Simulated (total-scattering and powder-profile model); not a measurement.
# TiAu₄: the same powder, randomly packed and textured

TiAu₄, tetragonal, space group I4/m (No. 87), a = 6.550 Å and c = 3.964 Å (computed by DFT). The lines were simulated for Cu Kα₁ and Kα₂ radiation, once for crystallites that point in all directions alike and once for a sample with a preferred orientation. Lines that stand closer than their width are drawn as one, and each pattern is scaled to its own strongest.

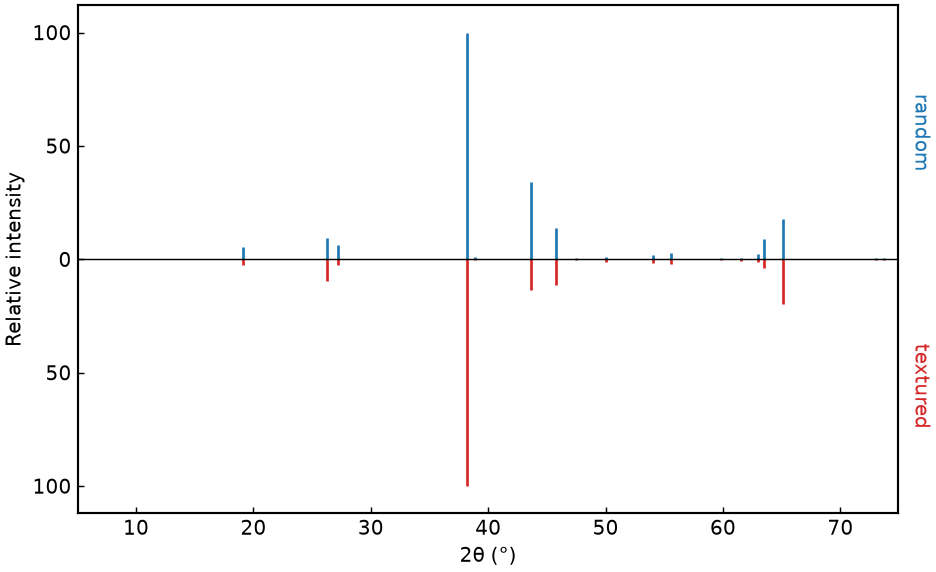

(130) at 43.7° changes most, from 34 % to 14 % of the strongest peak. The texture follows the March–Dollase function with parameter 0.5, under 1: crystallites lie mostly with (111) planes parallel to the sample's surface, as plates do, and reflections of planes near to them gain. All lines stay in place. Only the intensities mislead, for instance when they are used to find atomic positions or phase fractions. Whether TiAu₄ takes this structure at room conditions isn't tested here.
